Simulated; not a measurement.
# In₂CdSe₄ seen along its three axes

In₂CdSe₄ (space group I4̄, No. 82), a = 5.764 Å and c = 11.388 Å. The picture shows the structure after relaxing cell and atoms with LDA.

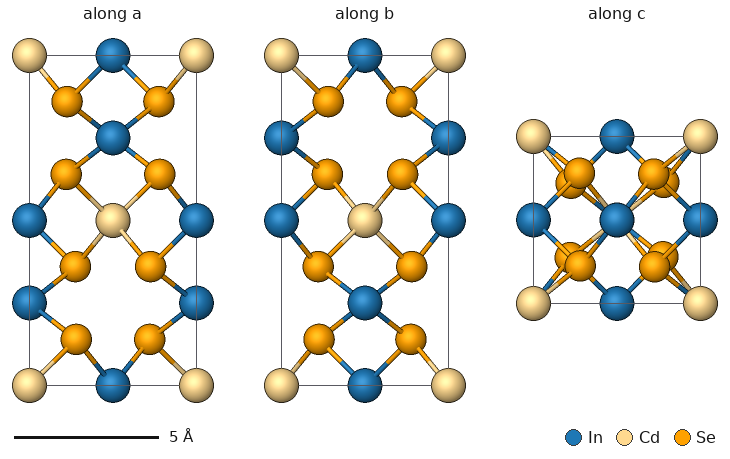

Down c the outline of the cell is a square, 5.76 Å on a side. The other two views show the cell's height c = 11.39 Å.

Atoms that lie behind one another merge in such a view: the 27 balls drawn show at 20 places down a, 20 places down b and 17 places down c.

The run says nothing on whether this crystal structure is the stable one.

Cost of the run (cell relaxation, LDA, CdIn2Se4, 7 atoms, k-mesh 6×6×6, cutoff 420 eV): 2.8 min of wall time on 1 thread of Arm Neoverse V2, shared host.
